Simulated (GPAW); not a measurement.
# Momentum dependence of losses in CsI

CsI, cubic, space group Pm3̄m (No. 221), a = 4.567 Å. GPAW computed the loss function with PBE in the random-phase approximation, with local fields, on 8 × 8 × 8 k-points and with Lorentzian lines of 0.20 eV full width. Each curve belongs to one momentum that the fast electron hands over, and is widened by a Gaussian of 0.8 eV, much as a spectrometer would do.

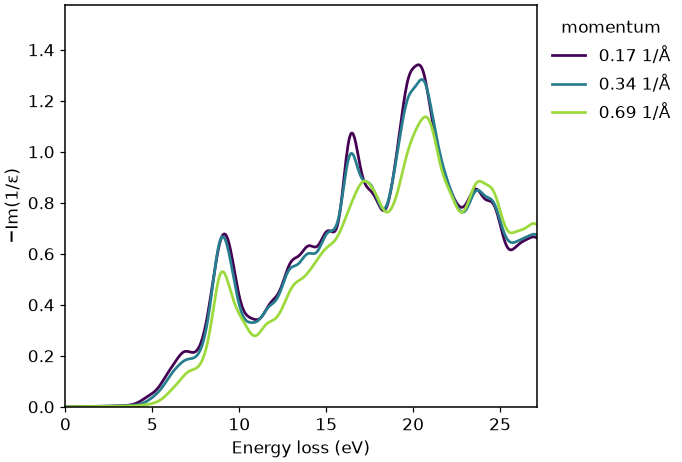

| momentum (1/Å) | highest point (eV) | its height |
| --- | --- | --- |
| 0.17 | 20.3 | 1.34 |
| 0.34 | 20.5 | 1.28 |
| 0.69 | 20.7 | 1.14 |

The highest point hardly moves, staying within 0.4 eV, while its height goes from 1.34 to 1.14. The momentum points along a cube edge.

Small ripples in the curves can come from the mesh. PBE's too small a gap and the missing excitons shift and reshape the losses near the onset.

Measured cost of this study's runs, whether or not they are used above (GPAW, PBE, CsI, 2 atoms, cutoff 500 eV), all on 1 thread of Arm Neoverse V1, shared host:

| run | k-mesh | local-field cutoff | wall time |
| --- | --- | --- | --- |
| SCF | 5×5×5 | – | 4.6 s |
| states at fixed density | 8×8×8 | – | 2 min |
| loss spectrum | 8×8×8 | 60 eV | 44 s |

Each time is that of one step. Some steps read the files of earlier runs, which need not all be listed here.
